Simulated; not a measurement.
# ZnGa2S4: complex band structure

Aim: the decay constants that govern tunnelling through ZnGa2S4.

Program: an electronic-structure code. Level of theory: PBE DFT, plane waves, PAW files, in the first sound run; inputs show where later runs differ. Results are calculated unless marked as measured.

## Step 1: The structure

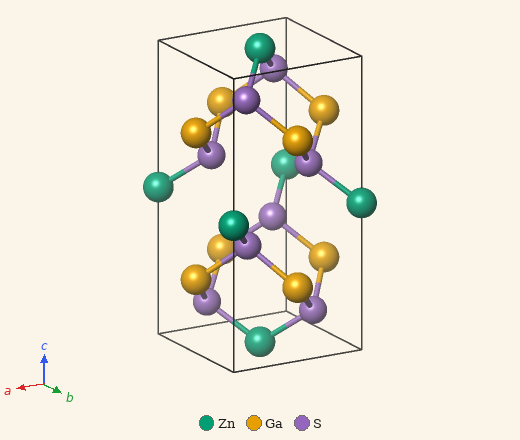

The cell as given, from a free direction (zinc teal, gallium orange, sulfur purple). This picture shows the conventional cell, with its axes. Some periodic images of atoms are drawn too.

## Step 2: Band edges

The energy window and the wavevectors of the next steps follow from the band edges, so these are searched first, off the mesh as well.

input.yaml reads:

```yaml
crystal:
  lattice:
    - [-2.5973209657, 2.5973209657, 5.3857841633]
    - [2.5973209657, -2.5973209657, 5.3857841633]
    - [2.5973209657, 2.5973209657, -5.3857841633]
  atoms:
    - { symbol: Zn, position: [0.5, 0.5, 0.0] }
    - { symbol: Ga, position: [0.75, 0.25, 0.5] }
    - { symbol: Ga, position: [0.25, 0.75, 0.5] }
    - { symbol: S, position: [0.1163111, 0.1163111, 0.47802199] }
    - { symbol: S, position: [0.36171089, 0.8836889, 0.0] }
    - { symbol: S, position: [0.63828911, 0.63828911, 0.52197801] }
    - { symbol: S, position: [0.8836889, 0.36171089, 0.0] }
kpoints:
  mp_grid: { grid: [6, 6, 6] }
  band_path: { path: [VBM, CBM], npoints: 30 }
scf:
  occupations: { method: fixed }
hamiltonian:
  xc: pbe
output:
  eigenvalues: true
```

Command:

```bash
dft run input.yaml --threads 2 --pin off --max-ram 4096MiB --backend cpu --events-out ev --progress --plain --runs-dir out
```

Numbers of over 12 decimals in the logs are rounded to 6 here.

The program printed:

```text
Engine: dft, aarch64-unknown-linux-gnu
Pseudopotentials: kind: paw
Pseudopotential: Zn, paw, valence charge 12, recommended cutoff 420 eV (normal), Zn.paw
Pseudopotential: Ga, paw, valence charge 13, recommended cutoff 420 eV (normal), Ga.paw
Pseudopotential: S, paw, valence charge 6, recommended cutoff 420 eV (normal), S.paw
Functional definition: PBE
  parameter kappa = 0.804
  parameter beta = 0.066725
  exchange = pbe_x(kappa = kappa, mu = beta*pi^2/3)
  correlation = pbe_c(beta = beta)
Crystal: 7 atoms, lattice volume = 145.332 Å³
Basis set: ecut = 420 eV, 2841 PW (Γ)
Bands: 38, of which v1, the nominal top of the filled ones, is band 31 counted from 1 (30 counted from 0)
Symmetry: 8 space group operations
Space group: I-42m (ITA 121), of the structure as read, at distance tolerance 5.3e-5 Å
k-points: 30 of 216 (time reversal used)
Non-local potential: Zn, projectors of the file, l = 0: 2, l = 1: 2, l = 2: 3, l = 3: 1
Non-local potential: Ga, projectors of the file, l = 0: 2, l = 1: 2, l = 2: 3, l = 3: 1
Non-local potential: S, projectors of the file, l = 0: 2, l = 1: 2, l = 2: 2
PAW form: soft (Blöchl's): semilocal exchange-correlation on the pseudo side does not see the compensation charge
PAW one-centre angular grid: Zn, 590 points (default); XC on 64 Gauss nodes
PAW one-centre angular grid: Ga, 590 points (default); XC on 64 Gauss nodes
PAW one-centre angular grid: S, 110 points (default); XC on 64 Gauss nodes
Initial density: superposition of atomic densities (neutral atoms: chi_scale 0, normalization atom), corrected by the library's trained network
Initial wavefunctions: pseudopotential atomic-orbital guess
Functional: x = pbe(κ = 0.804, μ = 0.219515), c = pbe(β = 0.066725)
SCF iter   1: F=—  HF=-14498.399779 eV  |F-HF|=—  |Δ(HF+E_count)|=         —  Δρ=6.76e-4  dr2=4.52e-4  ethr=1.77e-3  ⟨swp⟩=4.8  Hψ=3941  notcnv=0  defer=138
preconditioner: auto → Resta (q_TF=auto, 2.367 Å⁻¹)  ε∞=4.5  [insulator: Δε(μ)=2.000 eV  Ē_g=12.968 eV  n_scr=32 (ndim 8)  ℏωp=24.3 eV  f_vac=0.013  ε∞_Penn≈4.5]
SCF iter   2: F=—  HF=-14498.400486 eV  |F-HF|=—  |Δ(HF+E_count)|=   7.06e-4  Δρ=4.04e-4  dr2=1.56e-4  ethr=7.30e-7  ⟨swp⟩=2.6  Hψ=2523  notcnv=0  defer=149
SCF iter   3: F=—  HF=-14498.400722 eV  |F-HF|=—  |Δ(HF+E_count)|=   2.36e-4  Δρ=1.87e-4  dr2=3.49e-5  ethr=2.51e-7  ⟨swp⟩=2.0  Hψ=1616  notcnv=0  defer=144
SCF iter   4: F=—  HF=-14498.400786 eV  |F-HF|=—  |Δ(HF+E_count)|=   6.38e-5  Δρ=5.75e-5  dr2=5.66e-6  ethr=5.63e-8  ⟨swp⟩=2.0  Hψ=1652  notcnv=0  defer=98
SCF iter   5: F=—  HF=-14498.400788 eV  |F-HF|=—  |Δ(HF+E_count)|=   2.74e-6  Δρ=2.61e-5  dr2=1.19e-6  ethr=9.12e-9  ⟨swp⟩=2.0  Hψ=1593  notcnv=0  defer=99
SCF iter   6: F=—  HF=-14498.400791 eV  |F-HF|=—  |Δ(HF+E_count)|=   2.51e-6  Δρ=1.46e-5  dr2=2.58e-7  ethr=1.93e-9  ⟨swp⟩=2.0  Hψ=2019  notcnv=0  defer=104
SCF iter   7: F=-14498.400791 eV  HF=-14498.400791 eV  |F-HF|=5.74e-8  |Δ(HF+E_count)|=   1.38e-7  Δρ=3.75e-6  dr2=2.83e-8  ethr=1.61e-10  ⟨swp⟩=9.1  Hψ=4230  notcnv=0
SCF 1 converged in 7 iterations: F = -14498.400791 eV  dr2 = 2.83e-8
  greatest PAW one-centre occupation: 0.995 electrons in one spin orbital (limit 2), on the Ga atom at site 1 (counted from 0), in its partial waves of l = 2
NSCF: frozen V_eff on 30 k-points
NSCF: frozen V_eff on 30 k-points
[...]
SCF converged after 7 iterations
Free energy (F): -14498.400791 eV
Harris-Foulkes:  -14498.400791 eV  (|F-HF|=5.74e-8)
Internal energy: -14498.400791 eV  (E = F + TS)
E sigma→0 (E₀):  -14498.400791 eV
Fermi energy:    5.542705 eV
--- Per-component energies (eV) ---
  E_band       = -165.325397
  E_kinetic    = 790.125207
  E_local      = -7028.244448  (includes V_loc(G=0)·N_el)
  E_nonlocal   = 1582.202740
  E_hartree    = 3127.568662
  E_xc         = -662.820584
  E_vxc        = -516.579166  (∫ρ·V_xc dr)
  E_paw        = -8212.111187  (= ΣΔE_a)
  E_vpaw       = -1247.966758  (= ΣTr[D̂ρ^β])
  E_aug_tail   = -0.000610  (compensation charges beyond the density's cutoff)
  E_ewald      = -4095.120571
  E_smearing   = -0.000000  (= −TS)
  E_closure    = -0.000000  (closes the sum)
  Σ components = -14498.400791   (vs F -14498.400791, Δ=0.00e0)
--- Band table (eV; the first three rows and the last of 30) ---
  k-point 0: bands = [... 27 lower, 3.2309, 5.3156, 5.5427, 5.5427, 7.5472, 8.5664, 9.7535, 10.2804, ... 3 higher]
  k-point 1: bands = [... 27 lower, 3.8357, 4.5391, 4.9565, 5.5164, 8.2693, 9.4436, 9.9012, 10.3618, ... 3 higher]
  k-point 2: bands = [... 27 lower, 3.9421, 4.5771, 4.6325, 5.4073, 8.8657, 8.8774, 9.9364, 11.0402, ... 3 higher]
  k-point 29: bands = [... 27 lower, 3.5797, 3.9996, 4.8656, 4.8656, 8.3493, 8.7286, 8.7286, 9.0035, ... 3 higher]
```

Elapsed: 66 s, on 2 threads of Arm Neoverse N1, shared host; peak memory 0.44 GiB.

Reading the cycles: dr2 is the Hartree energy of the density residual (eV), the measure of convergence; HF is the Harris–Foulkes estimate of the energy, which meets the free energy F at convergence.

Numbers from this step:

- free energy: -14498.4008 eV
- Fermi energy: 5.543 eV
- gap on the k-mesh: 2.004 eV
- gap on path: 2.004 eV, by band count; negative where bands overlap
- direct gap on path: 2.004 eV
- edge places on path: 0, 0 1/A along the path

Levels at VBM (eV): -6.56, -6.13, -6.05, -6.05, -5.96, -5.96, -5.51, -3.76, -2.93, -2.93, -2.93, -2.57, -2.31, -2.31, -0.23, 0.00, 0.00, 2.00, 3.02, 4.21, 4.74, 5.27, 5.27, 6.20.

The searched edges give 2.00 eV, as on the mesh.

## Step 3: Complex bands, plane (001), k-mesh 5×5×5

This step: PBE DFT, plane waves, PAW files; complex bands by layer matching along the plane's normal.

The same crystal is laid in a cell whose first two vectors span the (001) plane (indices of the standard conventional cell, whose axes can be ordered otherwise than in the bulk input). At fixed energy and wavevector in the plane the solver finds all kz, real and complex. A few wavevectors are listed, (0, 0) and (0.5, 0) in units of the plane's reciprocal vectors; the slowest state needn't be among them.

input.yaml reads:

```yaml
crystal:
  lattice:
    - [5.1946419314, 0.0, 0.0]
    - [0.0, 5.1946419314, 0.0]
    - [2.5973209657, 2.5973209657, 5.3857841633]
  atoms:
    - { symbol: Zn, position: [0.5, 0.5, 0.0] }
    - { symbol: Ga, position: [0.75, 0.25, 0.5] }
    - { symbol: Ga, position: [0.25, 0.75, 0.5] }
    - { symbol: S, position: [0.36171089, 0.36171089, 0.75460021] }
    - { symbol: S, position: [0.63828911, 0.1163111, 0.24539979] }
    - { symbol: S, position: [0.8836889, 0.8836889, 0.75460021] }
    - { symbol: S, position: [0.1163111, 0.63828911, 0.24539979] }
kpoints:
  mp_grid: { grid: [5, 5, 5] }
scf:
  occupations: { method: fixed }
hamiltonian:
  xc: pbe
output:
  eigenvalues: true
  transmission:
    leads: [[0, 0]]
    kpoints: [[0.0, 0.0], [0.5, 0.0]]
    e_range: [-1.0, 3.0]
    de: 0.08
```

The program printed:

```text
[...]
Crystal: 7 atoms, lattice volume = 145.332 Å³
Basis set: ecut = 420 eV, 2841 PW (Γ)
Bands: 38, of which v1, the nominal top of the filled ones, is band 31 counted from 1 (30 counted from 0)
Symmetry: 8 space group operations
[...]
k-points: 18 of 125 (time reversal used)
[...]
SCF iter   1: F=—  HF=-14498.399509 eV  |F-HF|=—  |Δ(HF+E_count)|=         —  Δρ=6.80e-4  dr2=4.52e-4  ethr=1.77e-3  ⟨swp⟩=4.8  Hψ=2353  notcnv=0  defer=81
[...]
SCF iter   7: F=-14498.400642 eV  HF=-14498.400642 eV  |F-HF|=5.53e-8  |Δ(HF+E_count)|=   1.01e-7  Δρ=3.78e-6  dr2=2.68e-8  ethr=1.61e-10  ⟨swp⟩=9.3  Hψ=2582  notcnv=0
SCF 1 converged in 7 iterations: F = -14498.400642 eV  dr2 = 2.68e-8
[...]
transmission: 7 of 14 steps passed
transmission: 14 of 14 steps passed
SCF converged after 7 iterations
Free energy (F): -14498.400642 eV
[...]
Internal energy: -14498.400642 eV  (E = F + TS)
E sigma→0 (E₀):  -14498.400642 eV
Fermi energy:    5.542770 eV
[...]
--- Band table (eV; the first three rows and the last of 18) ---
  k-point 0: bands = [... 27 lower, 3.2309, 5.3157, 5.5428, 5.5428, 7.5473, 8.5666, 9.7536, 10.2804, ... 3 higher]
  k-point 1: bands = [... 27 lower, 3.4354, 4.6229, 5.3306, 5.3306, 8.1420, 8.7696, 9.4379, 9.8400, ... 3 higher]
  k-point 2: bands = [... 27 lower, 3.6552, 3.9241, 4.9433, 4.9433, 8.4903, 8.8293, 8.8709, 8.8709, ... 3 higher]
  k-point 17: bands = [... 27 lower, 4.0619, 4.7234, 5.0466, 5.3448, 8.3157, 9.0394, 9.7604, 11.3397, ... 3 higher]
--- Transmission ---
  basis      : 241 plane waves across, 7 finite elements along
  points     : 2, as listed
  energies   : 51 from -1.000000 to 3.000000 eV about the Fermi level, 0.080000 eV apart; the leads are filled to 1.002243 eV, and channels, transmission and decay are at 1.000000 eV
  crystal 0  : S4Zn1Ga2, at the sites [0, 0], period 5.3858 Å: whole cells are its period
    offset         : up to 0.0000 Å between an atom of the period and one for which it stands
    channels       : 0.000000e0 a spin
    conductance    : none, the energies end too early or step too widely for 300 K: set another output.transmission.e_range or a lower de, or, where they end at an eighth of basis.ecutwfc, a higher one
    slowest decay  : 0.1771 /Å at (0.0000, 0.0000)
```

Wall time 95 s (2 threads); peak memory 0.85 GiB; 2.5 min of CPU time.

This step gave:

```
free energy                                               : -14498.4006 eV
level to which the leads are filled                       : 1.002 eV from the Fermi level
decay constant at the filling level, zone centre          : 0.1771 Å⁻¹
decay constant at the filling level, slowest listed point : 0.1771 Å⁻¹
```

K parallel (0, 0); values up to 1.5 1/Å, a degenerate pair printed once or twice; energies at which all values exceed this have no row. Table of Im kz of the slowest decaying states by energy, zero at the highest filled level on the SCF mesh:

```tsv
energy (eV)	decay 1 (Å⁻¹)	decay 2 (Å⁻¹)	decay 3 (Å⁻¹)	decay 4 (Å⁻¹)
-1.0000	0.199	0.276	0.421	0.434
-0.7600	0.112	0.317	0.429	0.433
-0.5200	0.348	0.430	0.432	0.864
-0.2800	0.370	0.426	0.432	0.834
-0.0400	0.0986	0.387	0.419	0.430
0.2800	0.149	0.239	0.403	0.406
0.5200	0.167	0.311	0.395	0.411
0.7600	0.176	0.360	0.381	0.404
1.0000	0.177	0.365	0.391	0.396
1.2400	0.170	0.346	0.376	0.416
1.4800	0.153	0.324	0.359	0.413
1.7200	0.122	0.298	0.338	0.407
1.9600	0.0519	0.267	0.314	0.399
2.2800	0.215	0.276	0.385	0.417
2.5200	0.161	0.240	0.346	0.371
2.7600	0.0660	0.195	0.254	0.354
3.0000	0.0772	0.131	0.333	0.492
```

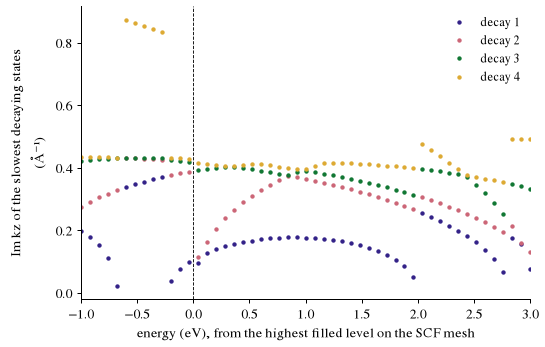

Im kz of the slowest decaying states, plotted against energy.

K parallel (0, 0). Re kz of states that move upwards against energy, zero at the highest filled level on the SCF mesh:

```tsv
energy (eV)	channel 1 (Å⁻¹)	channel 2 (Å⁻¹)	channel 3 (Å⁻¹)
-1.000	-0.251	-	-
-0.520	-0.411	-0.411	-0.139
-0.040	-0.0967	-0.0967	-
0.520	-	-	-
1.000	-	-	-
1.480	-	-	-
1.960	-	-	-
2.520	0.211	-	-
3.000	-0.446	0.355	-
```

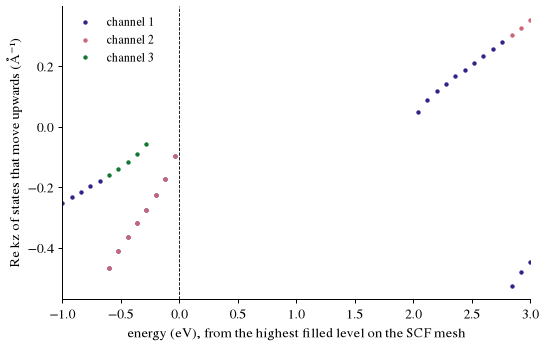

Re kz of states that move upwards, plotted against energy.

K parallel (0.5, 0); values up to 1.5 1/Å, a degenerate pair printed once or twice; energies at which all values exceed this have no row. Table of Im kz of the slowest decaying states by energy, zero at the highest filled level on the SCF mesh:

```tsv
energy (eV)	decay 1 (Å⁻¹)	decay 2 (Å⁻¹)	decay 3 (Å⁻¹)	decay 4 (Å⁻¹)
-1.0000	0.176	1.01	-	-
-0.7600	0.0430	0.248	0.976	1.47
-0.5200	0.222	0.295	0.940	1.45
-0.2800	0.294	0.328	0.905	1.42
-0.0400	0.343	0.352	0.870	1.39
0.2800	0.375	0.389	0.825	1.35
0.5200	0.386	0.414	0.794	1.33
0.7600	0.392	0.434	0.764	1.30
1.0000	0.395	0.448	0.736	1.27
1.2400	0.395	0.457	0.709	1.24
1.4800	0.391	0.463	0.684	1.21
1.7200	0.385	0.464	0.661	1.18
1.9600	0.377	0.462	0.638	1.15
2.2800	0.361	0.453	0.608	1.11
2.5200	0.345	0.442	0.586	1.08
2.7600	0.327	0.428	0.562	1.04
3.0000	0.303	0.410	0.538	1.01
```

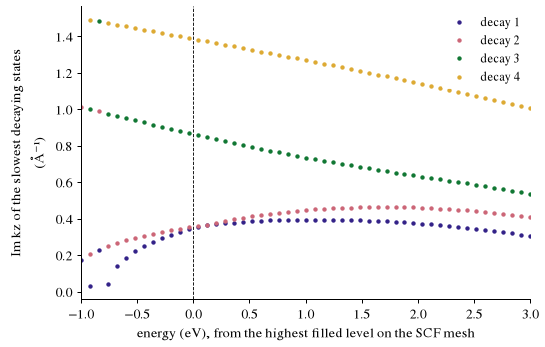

Im kz of the slowest decaying states, plotted against energy.

At the listed wavevectors the last open channel is at -0.04 eV and the next at +2.04 eV on the grid. At +1.00 eV, the grid energy nearest the filling level (the middle of the gap on the SCF mesh), the slowest state at the listed wavevectors decays with κ = 0.177 Å⁻¹, its amplitude falling by e over 5.6 Å. Through 1 nm of this crystal that state's transmission falls by exp(−2 × 0.177 Å⁻¹ × 10 Å) = 0.029.

## Step 4: Decay over the two-dimensional zone

The listed points could miss the slowest state, so one energy near mid-gap is solved on a mesh of 12×12.

Changes to input.yaml since step 3:

```diff
@@ -21,6 +21,2 @@
   eigenvalues: true
-  transmission:
-    leads: [[0, 0]]
-    kpoints: [[0.0, 0.0], [0.5, 0.0]]
-    e_range: [-1.0, 3.0]
-    de: 0.08
+  transmission: { leads: [[0, 0]], kmesh: [12, 12], e_range: [1.0, 1.01], de: 0.05 }
```

The program printed:

```text
[...]
Crystal: 7 atoms, lattice volume = 145.332 Å³
Basis set: ecut = 420 eV, 2841 PW (Γ)
Bands: 38, of which v1, the nominal top of the filled ones, is band 31 counted from 1 (30 counted from 0)
Symmetry: 8 space group operations
[...]
k-points: 18 of 125 (time reversal used)
[...]
SCF iter   1: F=—  HF=-14498.399509 eV  |F-HF|=—  |Δ(HF+E_count)|=         —  Δρ=6.80e-4  dr2=4.52e-4  ethr=1.77e-3  ⟨swp⟩=4.8  Hψ=2353  notcnv=0  defer=81
[...]
SCF iter   7: F=-14498.400642 eV  HF=-14498.400642 eV  |F-HF|=5.53e-8  |Δ(HF+E_count)|=   1.01e-7  Δρ=3.78e-6  dr2=2.68e-8  ethr=1.61e-10  ⟨swp⟩=9.3  Hψ=2582  notcnv=0
SCF 1 converged in 7 iterations: F = -14498.400642 eV  dr2 = 2.68e-8
[...]
transmission: 56 of 301 steps passed
transmission: 84 of 301 steps passed
[...]
transmission: 301 of 301 steps passed
SCF converged after 7 iterations
Free energy (F): -14498.400642 eV
[...]
Internal energy: -14498.400642 eV  (E = F + TS)
E sigma→0 (E₀):  -14498.400642 eV
Fermi energy:    5.542770 eV
[...]
--- Band table (eV; the first three rows and the last of 18) ---
  k-point 0: bands = [... 27 lower, 3.2309, 5.3157, 5.5428, 5.5428, 7.5473, 8.5666, 9.7536, 10.2804, ... 3 higher]
  k-point 1: bands = [... 27 lower, 3.4354, 4.6229, 5.3306, 5.3306, 8.1420, 8.7696, 9.4379, 9.8400, ... 3 higher]
  k-point 2: bands = [... 27 lower, 3.6552, 3.9241, 4.9433, 4.9433, 8.4903, 8.8293, 8.8709, 8.8709, ... 3 higher]
  k-point 17: bands = [... 27 lower, 4.0619, 4.7234, 5.0466, 5.3448, 8.3157, 9.0394, 9.7604, 11.3397, ... 3 higher]
--- Transmission ---
  basis      : 241 plane waves across, 7 finite elements along
  points     : 43, standing for a mesh of 12 x 12
  energies   : 1 from 1.000000 to 1.000000 eV about the Fermi level; the leads are filled to 1.002243 eV, and channels, transmission and decay are at 1.000000 eV
  crystal 0  : S4Zn1Ga2, at the sites [0, 0], period 5.3858 Å: whole cells are its period
[...]
channels       : 0.000000e0 a spin
    conductance    : none, crystal 0 has no channel at the energies, or these end too early or step too widely for 300 K: set another output.transmission.e_range or a lower de, or, where they end at an eighth of basis.ecutwfc, a higher one
    slowest decay  : 0.1771 /Å at (0.0000, 0.0000)
```

It took 3 min on 2 threads; peak memory 0.85 GiB; 5.1 min of CPU time.

This step gave:

| Property | Result |
| --- | --- |
| least decay constant on the mesh | 0.1771 Å⁻¹ |

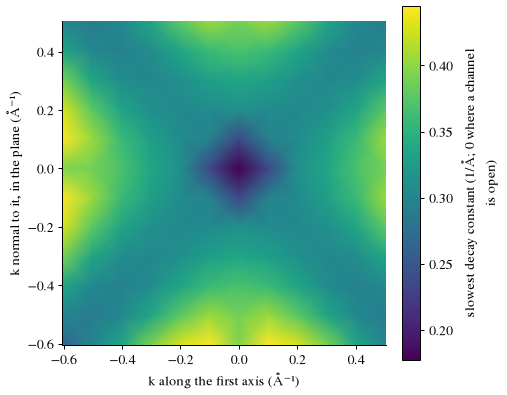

Slowest decay constant (1/Å; 0 where a channel is open) over k1 and k2. At 1.0000 eV from the Fermi level.

The least value on the mesh is 0.177 Å⁻¹ at +1.00 eV. At that energy the listed points give about 0.177 Å⁻¹ by interpolation, so the mesh holds no clearly slower state.

(Part 1 of 2 ends here.)

[Logs are printed without paths, hosts, clocks, repeated set-up lines and the standing remarks that a program may print on its own settings, such as how far it seeks lower states.]

[Hosts, paths, dates, database ids (printed as entryN), source tags and the programs' standing remarks are cut or masked in the printed files.]
